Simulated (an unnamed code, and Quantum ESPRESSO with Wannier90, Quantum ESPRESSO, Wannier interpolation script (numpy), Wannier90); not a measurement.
# Do two codes agree on the Hall response of MnPt3?

The same cell of MnPt3 goes through two programs. Which numbers are robust?

Calculated with the unnamed code, and Quantum ESPRESSO with Wannier90; PBE, plane waves, spinors with spin–orbit coupling; Wannier interpolation.

### 1. The starting structure

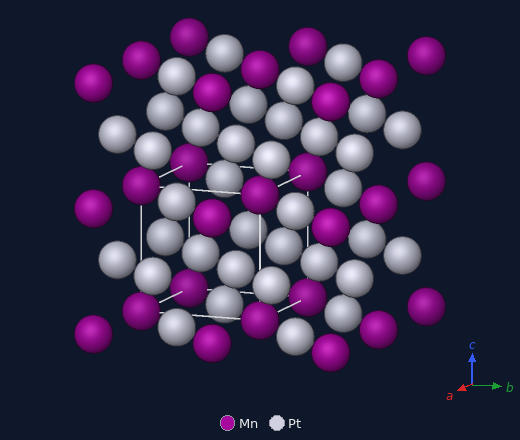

Start, viewed slightly off an axis; manganese purple, platinum light grey. 2×2×2 cells are drawn. Some periodic images of atoms are drawn too.

The cell is taken from the Crystallography Open Database. 

### 2. The state with spin–orbit coupling, the unnamed code

Without spin–orbit coupling the anomalous Hall conductivity of a collinear magnet vanishes, so the run uses two-component states. It also sets the energy scale for the windows of the Wannier step. With the coupling on, the direction of the moments lowers the symmetry and decides which components may be finite. A path through the zone is solved too, as a test for the model.

Starting order: parallel moments, majority spin along (0.58, 0.58, 0.58).

Input file input.yaml:

```yaml
crystal:
  lattice:
    - [3.9, 0.0, 0.0]
    - [0.0, 3.9, 0.0]
    - [0.0, 0.0, 3.9]
  atoms:
    - { symbol: Mn, position: [0.0, 0.0, 0.0], spin: 3.5, spin_axis: [0.57735027, 0.57735027, 0.57735027] }
    - { symbol: Pt, position: [0.0, 0.5, 0.5] }
    - { symbol: Pt, position: [0.5, 0.0, 0.5] }
    - { symbol: Pt, position: [0.5, 0.5, 0.0] }
kpoints:
  mp_grid: { grid: [6, 6, 6] }
  band_path:
    path:
      - [0.0, 0.0, 0.0]
      - [0.0, 0.5, 0.0]
      - [0.5, 0.5, 0.0]
      - [0.0, 0.0, 0.0]
      - [0.5, 0.5, 0.5]
      - [0.0, 0.5, 0.0]
    npoints: 15
scf:
  occupations: { method: fermi_dirac, width: 0.05 }
  n_extra_bands: 37
  max_iter: 120
hamiltonian:
  xc: pbe
  pseudopotentials: { kind: nc_fr }
magnetization:
  noncollinear: true
  spin_orbit: true
basis:
  ecutwfc: 1040.0
output:
  write_bands: true
  eigenvalues: true
checkpoint:
  write: ck
```

Started as:

```console
dft run input.yaml --threads 8 --pin off --max-ram 16384MiB --backend cpu --events-out ev --progress --plain --runs-dir out
```

Numbers of over 12 decimals in the logs are rounded to 6 here.

The log of the run:

```text
Warning: basis.ecutwfc = 1040 eV is below the records' recommended 1306.14654 eV, and the density's cutoff is lower with it unless basis.ecutrho_ratio is high enough to keep the records' density cutoff: compare with a run at a higher cutoff
scf.n_extra_bands = 37 over 69 filled bands (N_el = 69.0): the run solves 106 bands
Engine: dft, aarch64-unknown-linux-gnu
Pseudopotentials: kind: nc_fr
[...]
k-point 0: bands = [... 65 lower, 22.4294, 22.4891, 22.6111, 22.6458, 23.0073, 23.0476, 23.0949, 23.1556, ... 33 higher]
  k-point 1: bands = [... 65 lower, 21.7257, 21.7727, 21.9432, 22.0269, 22.3486, 22.4494, 23.4362, 23.4934, ... 33 higher]
  k-point 2: bands = [... 65 lower, 20.5834, 21.1578, 21.2228, 21.4391, 22.2518, 22.3750, 22.9072, 22.9533, ... 33 higher]
  k-point 31: bands = [... 65 lower, 21.1992, 21.2706, 21.5222, 21.5510, 21.5963, 21.6666, 22.0053, 22.0442, ... 33 higher]
[key lines of the parts left out:]
SCF converged after 13 iterations
Magnetization: |M| = 4.1266 μB,  M = (+2.3825, +2.3825, +2.3825) μB
Free energy (F): -13643.751345 eV
Fermi energy:    21.712729 eV
```

The job ended after 2.7 min (8 threads of Arm Neoverse N1, shared host; peak memory 3.3 GiB; 21 min of CPU time).

Read from the output:

```
Fermi energy  : 21.71 eV
magnetization : 4.127 μB
```

The run ends ferromagnetic, in the typed pattern.

The cutoff lies under the one recommended for these potentials, to save time; total energies need not be converged at it.

### 3. The Wannier set

The dense sums are done on a tight-binding model made from this coarse mesh. The frozen window covers the Fermi energy, where the model has to be best; the outer window reaches high to give the trial orbitals states to project on.

Trial orbitals: Mn 4s, Mn 4p, Mn 3d, Pt 6s, Pt 6p and Pt 5d (72 spinor functions). The windows are counted from the Fermi energy of the run before: outer to 41.2 eV above it, frozen to 3.0 eV.

input.yaml, the sections that differ from step 2:

```yaml
kpoints:
  mp_grid: { grid: [6, 6, 6] }
checkpoint:
  read: ck
  post_process_only: true
output:
  wannier:
    kmesh: [4, 4, 4]
    projections:
      - { species: Mn, l: s, shell: 4 }
      - { species: Mn, l: p, shell: 4 }
      - { species: Mn, l: d, shell: 3 }
      - { species: Pt, l: s, shell: 6 }
      - { species: Pt, l: p, shell: 6 }
      - { species: Pt, l: d, shell: 5 }
    seedname: w
    disentanglement:
      window: [11.71, 62.93]
      frozen_window: [11.71, 24.71]
      conv_tol: 1.0e-07
      mix: 0.5
    minimise: true
    conv_tol: 1.0e-05
    max_iter: 1500
    write_tb: true
    ahc: { kmesh: [12, 12, 12], sigma_tolerance_s_per_cm: 25.0 }
# crystal, scf, hamiltonian, magnetization, basis: as in step 2
```

The log of the run:

```text
[...]
Mn: the file doesn't list 4p, so it is added from the neutral free atom
Pt: the file doesn't list 6p, so it is added from the neutral free atom
[...]
Crystal: 4 atoms, lattice volume = 59.319 Å³
Basis set: ecut = 1040 eV, 4553 PW (Γ)
Bands: 106, of which v1, the nominal top of the filled ones, is band 69 counted from 1 (68 counted from 0)
Symmetry: 6 space group operations + 6 with time reversal
[...]
WARN: <dir> 7204 periodic images of 6972 elements of H(R) lie 4.88e-4 to 1.95e-3 Å beyond their element's nearest image, near the 9.77e-4 Å window within which an element is shared among its images; whether they share it moves the interpolated H(k) by 7.3e-2 eV (Frobenius norm, root mean square over the Brillouin zone); at the model's own mesh points H(k) does not change
[key lines of the parts left out:]
Magnetization: |M| = 4.1266 μB,  M = (+2.3825, +2.3825, +2.3825) μB
Free energy (F): -13643.751345 eV
Fermi energy:    21.712729 eV
```

It took 11 min on 8 threads; peak memory 5.2 GiB.

This step gave:

| Item | Value |
| --- | --- |
| gauge-invariant spread | 55.36 Å² |
| total spread | 69.25 Å² |
| line searches of the spread | 55 |
| subspace iterations | 168 |
| mean miss of frozen states between mesh points | 0.003279 eV |

The run warns that some states missed the solver's threshold; the test on the path below shows whether that reached the model.

### 4. Berry-phase sums

The Berry curvature peaks sharply where spin–orbit coupling splits states near the Fermi energy, so the sum is repeated on finer meshes, and a temperature smooths the occupation step.

A script picks the subspace from the projections, lowers the spread by a short descent, and takes spin and orbital operators from the orthonormalised projections. Pairs of states closer than 0.02 eV are damped in the spin and orbital sums (the key broadening serves the optics alone). Meshes are rounded to multiples of the Wannier mesh, and the results are averaged over the point group, which imposes its zeros and equalities. The tops of the windows are set anew from the energies on the Wannier mesh. The key l_leaves_out drops the listed p shells from the orbital operator. Vectors are given as (σ_yz, σ_zx, σ_xy). The axis is that of the majority spin, which the programs print as a positive magnetization (up less down electrons); the magnetic moment of electrons points against their spin, so papers that count along it give the other sign.

Input file berry.in:

```
seed = w
model = projections
fermi_energy = 21.71273
temperature = 300
threads = 8
electrons = 37
moments = 2.024 2.024 2.024  0.067 0.068 0.068  0.068 0.067 0.068  0.068 0.068 0.067
meshes = 20 20 20  44 44 44  64 64 64
reduce_mesh = true
outer_window = 11.71 62.27
frozen_window = 11.71 24.71
subspace_iterations = 15
spread_steps = 150
start = atomic
l_leaves_out = 2 7 8 9  # p shells of the metals
broadening = 0.1
plane = -0.5 -0.0 -0.5  1 0 0  0 0 1
plane_points = 61
node_window = 0.2
node_mesh = 10
tight_binding_limit = true
bands_file = bands.tsv
path = 0 0 0  0 0.5 0  0.5 0.5 0  0 0 0  0.5 0.5 0.5  0 0.5 0
check_window = 1.5
```

Started as:

```console
python berry.py berry.in
```

The log of the run:

```text
Wannier interpolation of Berry-phase quantities

 bands 176, functions 72, k-points 64 (4 4 4), neighbours 6
 states in the outer window: 128 to 143; frozen: 44 to 48
 subspace: Omega_I = 56.0828 A^2 after 15 iterations; least singular value of the projections 6.05e-02; spread descent 150 steps; share on the trial orbitals 0.9884
 total spread 70.3537 A^2
   n      centre (A)                     spread (A^2)
   1   -0.0120    0.6179   -0.0105     1.0054
   2    0.0402    0.6384   -0.0134     1.0442
   3   -0.0074    0.0034    0.6233     1.0118
   4    0.0091    0.0111    0.6484     1.0476
   5    0.6264    0.0035   -0.0008     1.0139
   6   -0.6537    0.0314    0.0052     1.0520
[...]
sums are averaged over 12 operations of the point group (6 with time reversal)
 Fermi level of the model for 37 electrons at 300 K: 21.6780 eV (-35 meV from the typed one)

 bands on the path within 1.5 eV of the Fermi level: miss against the run's own, r.m.s. 5.4 meV, largest 29 meV (1770 levels)
 model ready after 161 s

 anomalous Hall conductivity at the Fermi level (S/cm)
   mesh            T = 0: yz          zx          xy    |  T: yz          zx          xy       seconds   points summed
   20   20   20       -497.7      -497.7      -497.7  |      -542.5      -542.5      -542.5      31.0      8000
   44   44   44       -549.1      -549.1      -549.1  |      -533.5      -533.5      -533.5      36.5      9344
   64   64   64       -498.7      -498.7      -498.7  |      -556.8      -556.8      -556.8     100.0     26688
 mesh 20 20 20: spin Hall z:xy x:yz y:zx     303.3     303.3     303.3; orbital    1726.0    1726.0    1726.0; Nernst  -1.053  -1.053  -1.053
 mesh 44 44 44: spin Hall z:xy x:yz y:zx     284.0     284.0     284.0; orbital    1737.8    1737.8    1737.8; Nernst  -1.036  -1.036  -1.036
 mesh 64 64 64: spin Hall z:xy x:yz y:zx     290.5     290.5     290.5; orbital    1730.6    1730.6    1730.6; Nernst  -1.118  -1.118  -1.118
 without the off-diagonal position elements, mesh 44 44 44, at T:      -533.7      -533.7      -533.7
 largest part removed by the averaging on the shifted mesh 20 20 20 (noise of model and mesh): ahc 107, shc 54, ohc 24

 at the Fermi level, T = 300 K: states below 37.000, density of states 3.343 /eV a cell
 anomalous Nernst conductivity yz zx xy (A/(m K)):    -1.118    -1.118    -1.118
 plasma energies xx yy zz (eV):    5.144    5.144    5.144
 spin moment of the model (muB):    2.419    2.419    2.419
 orbital moment about the atoms (muB):   0.0146   0.0146   0.0146
 spin Hall conductivity ((hbar/e) S/cm); rows current, columns field
   x         0.0      141.8     -141.8
          -258.5       96.8      290.5
           258.5     -290.5      -96.8
   y       -96.8      258.5     -290.5
          -141.8        0.0      141.8
           290.5     -258.5       96.8
   z        96.8      290.5     -258.5
          -290.5      -96.8      258.5
           141.8     -141.8        0.0
 orbital (atom-centred) Hall conductivity ((hbar/e) S/cm); rows current, columns field
   x         0.0       -8.7        8.7
           -94.6       29.4     1730.6
            94.6    -1730.6      -29.4
   y       -29.4       94.6    -1730.6
             8.7        0.0       -8.7
          1730.6      -94.6       29.4
   z        29.4     1730.6      -94.6
         -1730.6      -29.4       94.6
            -8.7        8.7        0.0
[...]
curvature map on 61 x 61 points: largest |Omega| x y z (A^2)      861.6      736.3      837.8

 touching points of neighbouring bands within 0.2 eV: 35 found (60 s; the search isn't exhaustive)
    k (fractional)              lower band  E-EF (eV)  Chern number
   0.0148   0.0134   0.0140       30       0.176 line or unresolved
   0.0643   0.1259  -0.4126       38       0.190 line or unresolved
   0.1282  -0.4599   0.0912       38       0.126 line or unresolved
  -0.4532   0.1139   0.0908       38       0.177 line or unresolved
  -0.1876   0.0156   0.0156       35       0.025       -1
   0.0154   0.0154  -0.1873       35       0.027       -1
  -0.1674  -0.0874  -0.0956       34      -0.117 line or unresolved
  -0.0981  -0.0891  -0.1647       34      -0.117 line or unresolved
  -0.1005  -0.1594  -0.0956       34      -0.120 line or unresolved
  -0.4794  -0.4808  -0.4800       38       0.050       -1
  -0.4668  -0.4711   0.4312       37       0.073       +1
   0.4316  -0.4723  -0.4667       37       0.072       +1
   0.1277   0.1373   0.0979       34      -0.129 line or unresolved
  -0.4696   0.4333  -0.4672       37       0.076       +1
  -0.0890   0.0574  -0.0885       32      -0.199       +1
   0.3633  -0.3638   0.4860       37       0.041       -1
  -0.3659   0.4869   0.3672       37       0.043       -1
   0.4858  -0.3638   0.3636       37       0.042       -1
   0.4854   0.3650  -0.3664       37       0.044       -1
   0.3648   0.4855  -0.3645       37       0.042       -1
  -0.3640   0.3632   0.4858       37       0.041       -1
  -0.4860  -0.3671   0.3691       37       0.046       +1
  -0.3610   0.3615  -0.4854       37       0.039       +1
   0.3627  -0.4862  -0.3643       37       0.041       +1
   0.3674  -0.3666  -0.4865       37       0.044       +1
  -0.4858   0.3637  -0.3637       37       0.042       +1
  -0.3656  -0.4857   0.3653       37       0.043       +1
   0.0260   0.2254  -0.0311       35      -0.109       +1
   0.0260  -0.0302   0.2244       35      -0.105       +1
   0.2248  -0.0304   0.0254       35      -0.107       +1
   0.2231   0.0000   0.0001       36      -0.087       +1
  -0.0002   0.2232   0.0001       36      -0.088       +1
   0.0001  -0.0001   0.2232       36      -0.087       +1
   0.4937   0.4026   0.4809       37       0.082       +1
   0.4842   0.4953   0.4027       37       0.077 line or unresolved

 done after 451 s
```

Wall time 7.5 min (8 threads); peak memory 0.96 GiB.

Counting electrons on the dense mesh moves the Fermi energy by -35 meV from the typed one; the mesh and smearing of the self-consistent run and the miss of the model all enter. All sums of the script use the moved value.

The model follows the run's bands within 1.5 eV of the Fermi energy to 5.4 meV r.m.s. and 29 meV at worst, inside the 50 and 400 meV that were set as limits.

On the meshes from coarse to fine the Hall conductivity along the spin axis at 300 K reads -940, -924 and -964 S/cm. The last step changes it by about 4 %.

T = 300 K, mesh [64, 64, 64]. Table of anomalous Hall conductivity, yz = zx = xy by shift of the Fermi energy, zero at the neutral filling:

```tsv
shift of the Fermi energy (eV)	anomalous Hall conductivity, yz = zx = xy (S/cm)
-1.50	472
-1.25	70.6
-1.00	-234
-0.75	-777
-0.50	-642
-0.25	-1116
0.00	-557
0.25	-460
0.50	-246
0.75	-206
1.00	-189
1.25	-122
1.50	33.1
```

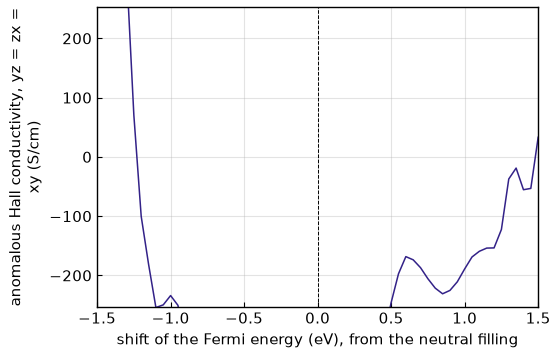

Anomalous Hall conductivity, yz = zx = xy, plotted against shift of the Fermi energy.

### 5. The state with spin–orbit coupling, Quantum ESPRESSO

The second program starts from the same cell and the same pattern of moments (typed as fractions of the valence charge, somewhat larger).

Starting order: parallel moments, majority spin along (0.58, 0.58, 0.58).

Input file scf.in:

```
&control
  calculation = 'scf', prefix = 'w', outdir = './tmp', pseudo_dir = './pseudo'
/
&system
  ibrav = 0, nat = 4, ntyp = 2
  ecutwfc = 82
  occupations = 'smearing', smearing = 'fd', degauss = 0.003675
  nbnd = 107
  noncolin = .true., lspinorb = .true.
  starting_magnetization(1) = 0.350, angle1(1) = 54.7356, angle2(1) = 45.0000
/
&electrons
  conv_thr = 1e-09, mixing_beta = 0.4, mixing_mode = 'plain', electron_maxstep = 100
/
CELL_PARAMETERS angstrom
 3.90000000 0.00000000 0.00000000
 0.00000000 3.90000000 0.00000000
 0.00000000 0.00000000 3.90000000
ATOMIC_SPECIES
 Mn 1.0 Mn.upf
 Pt 1.0 Pt.upf
ATOMIC_POSITIONS crystal
 Mn 0.00000000 0.00000000 0.00000000
 Pt 0.00000000 0.50000000 0.50000000
 Pt 0.50000000 0.00000000 0.50000000
 Pt 0.50000000 0.50000000 0.00000000
K_POINTS automatic
 6 6 6 0 0 0
```

Started as:

```console
OMP_NUM_THREADS=1 mpirun -n 8 pw.x -nk 8 -in scf.in > scf.out
```

The log of the run:

```text
[excerpt: banner, timings and solver notes left out]
Program PWSCF v.7.5 starts
     bravais-lattice index     =            0
     lattice parameter (alat)  =       7.3699  a.u.
     unit-cell volume          =     400.3045 (a.u.)^3
     number of atoms/cell      =            4
     number of atomic types    =            2
     number of electrons       =        69.00
     number of Kohn-Sham states=          107
[...]
Called by *egterg:
     Called by h_psi:
     General routines
     Parallel routines
=------------------------------------------------------------------------------=
   JOB DONE.
=------------------------------------------------------------------------------=
=------------------------------------------------------------------------------=
   JOB DONE.
=------------------------------------------------------------------------------=
[key lines of the parts left out:]
total magnetization       =     2.38     2.38     2.38 Bohr mag/cell
!    total energy              =   -1002.79961818 Ry
the Fermi energy is    21.7136 ev
convergence has been achieved in  13 iterations
```

This step gave:

* Fermi energy: 21.71 eV
* magnetization: 2.38, 2.38, 2.38 μB
* absolute magnetization: 4.38 μB

The run ends ferromagnetic, in the typed pattern.

### 6. States on the Wannier mesh

This interface needs every point of a uniform mesh, without symmetry, and many empty states for the outer window.

Input file nscf.in:

```
&control
  calculation = 'nscf', prefix = 'w', outdir = './tmp', pseudo_dir = './pseudo', verbosity = 'low'
/
&system
  ibrav = 0, nat = 4, ntyp = 2
  ecutwfc = 82
  occupations = 'smearing', smearing = 'fd', degauss = 0.003675
  nbnd = 178
  noncolin = .true., lspinorb = .true.
  starting_magnetization(1) = 0.350, angle1(1) = 54.7356, angle2(1) = 45.0000
  nosym = .true., noinv = .true.
/
&electrons
  conv_thr = 1e-09, mixing_beta = 0.4, mixing_mode = 'plain', electron_maxstep = 100, diago_full_acc = .true.
/
CELL_PARAMETERS angstrom
 3.90000000 0.00000000 0.00000000
 0.00000000 3.90000000 0.00000000
 0.00000000 0.00000000 3.90000000
ATOMIC_SPECIES
 Mn 1.0 Mn.upf
 Pt 1.0 Pt.upf
ATOMIC_POSITIONS crystal
 Mn 0.00000000 0.00000000 0.00000000
 Pt 0.00000000 0.50000000 0.50000000
 Pt 0.50000000 0.00000000 0.50000000
 Pt 0.50000000 0.50000000 0.00000000
K_POINTS crystal
64
 0.0000000000 0.0000000000 0.0000000000 0.01562500
 0.0000000000 0.0000000000 0.2500000000 0.01562500
 0.0000000000 0.0000000000 0.5000000000 0.01562500
 ... (the rest of the uniform mesh)
```

Started as:

```console
OMP_NUM_THREADS=1 mpirun -n 8 pw.x -nk 8 -in nscf.in > nscf.out
```

The log of the run:

```text
[excerpt: banner, timings and solver notes left out]
[banner, memory and clock lines left out]
     bravais-lattice index     =            0
     lattice parameter (alat)  =       7.3699  a.u.
     unit-cell volume          =     400.3045 (a.u.)^3
     number of atoms/cell      =            4
     number of atomic types    =            2
     number of electrons       =        69.00
     number of Kohn-Sham states=          178
     kinetic-energy cutoff     =      82.0000  Ry
     charge density cutoff     =     328.0000  Ry
[...]
56.4054  56.4900  56.6587  56.6613  58.0785  58.0931  58.3840  58.4421
    58.6082  58.6129  59.0649  59.6922  59.7001  59.9646  59.9777  60.1213
    61.4292  61.6377  61.6773  62.0554  62.1121  62.3421  63.2710  63.4751
    63.6710  63.8373  64.3105  64.3487  64.8701  65.0913  65.1375  65.4617
    65.9657  66.4498
     the Fermi energy is    21.5370 ev
     (compare with:    21.7136 eV, computed in scf)
     XML data file, pseudopotentials, collected wavefunctions
```

Hardware: 8 MPI ranks.

### 7. The interface to Wannier90

Overlaps between neighbouring points give spreads and the position operator; the spin matrices serve the spin current.

Input file pw2wan.in:

```
&inputpp
  outdir = './tmp', prefix = 'w', seedname = 'w'
  write_mmn = .true., write_amn = .true., write_spn = .true., spn_formatted = .true.
/
```

Started as:

```console
OMP_NUM_THREADS=1 mpirun -n 8 pw2wannier90.x -in pw2wan.in > pw2wannier90.out
```

The log of the run:

```text
[excerpt: banner, timings and solver notes left out]
[banner, memory and clock lines left out]
     Reading nscf_save data
     ./tmp/w.save/
     IMPORTANT: XC functional enforced from input :
     Exchange-correlation= PBE
                           (   1   4   3   4   0   0   0)
     Any further DFT definition will be discarded
     Please, verify this is what you really want
     Reading collected, re-writing distributed wavefunctions
      Spin CASE ( non-collinear )
  Wannier mode is: standalone
  -----------------
  *** Reading nnkp
  -----------------
[...]
0.000000    0.000000    0.000000  1  1  1    1.000000
[... cut ...]
  *** Compute  A projections
  Number of local k points =       64
  AMN calculated
  ---------------
  *** Compute  M
  ---------------
  Number of local k points =       64
  MMN calculated
  ------------------
  *** Compute  Spin
  ------------------
  Number of local k points =       64
  SPIN calculated
  *** Orbital terms are not computed
  *** SHC terms are not computed
  ----------------
  *** Write bands
  ----------------
  *** Plot info is not printed
  *** Parity info is not printed
  ------------
  *** Stop pp
  ------------
     Internal routines:
     Internal routines:
```

[end of part 1 of 2]

[Logs and program files are shortened in this print: banners, set-up blocks, solver, clock and traceback lines can be left out without a mark of their own.]

[Logs are printed without paths, hosts, clocks, repeated set-up lines and the standing remarks that a program may print on its own settings, such as how far it seeks lower states.]

[Hosts, paths, dates, database ids (printed as entryN), source tags and the programs' standing remarks are cut or masked in the printed files.]

[Where a cell is said to come from a database of computed structures, the database is the Materials Project.]

[Lattice constants of own cells that a recipe calls measured were typed without a cited source.]
